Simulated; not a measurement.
# Refractive index and extinction of CdS

Hawleyite (CdS) in the cubic space group F4̄3m, a = 5.833 Å. The program computed the response with PBE, for independent particles, on a mesh of 14 × 14 × 14 k-points, with Gaussian lines of 0.25 eV full width. The curves follow from the dielectric function.

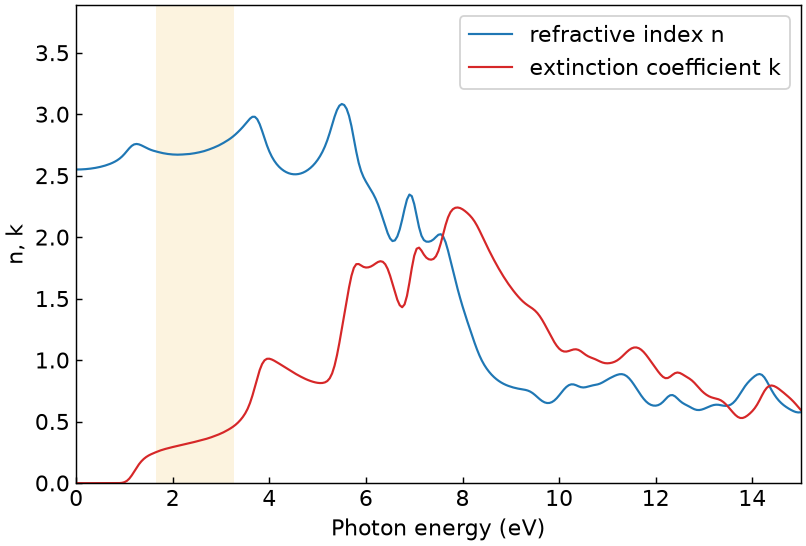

k, which sets how fast the wave dies away, is largest at 7.9 eV (2.24). Past its maximum n falls steeply while k is large: the anomalous dispersion of a strong absorption band. Visible light is shaded.

Excitons are missing, so measured absorption is stronger near its onset. Local fields are left out too. Since PBE tends to underestimate gaps, a measured spectrum probably starts at higher energy, and what the run absorbs below the true gap is an error of the functional.

The run (SCF and optical response, PBE, CdS, 2 atoms, k-mesh 7×7×7, cutoff 420 eV, dense mesh 14×14×14) took 22 s on 4 threads of Intel Xeon Platinum 8175M at 2.50GHz (Skylake/Cascade Lake), shared host.
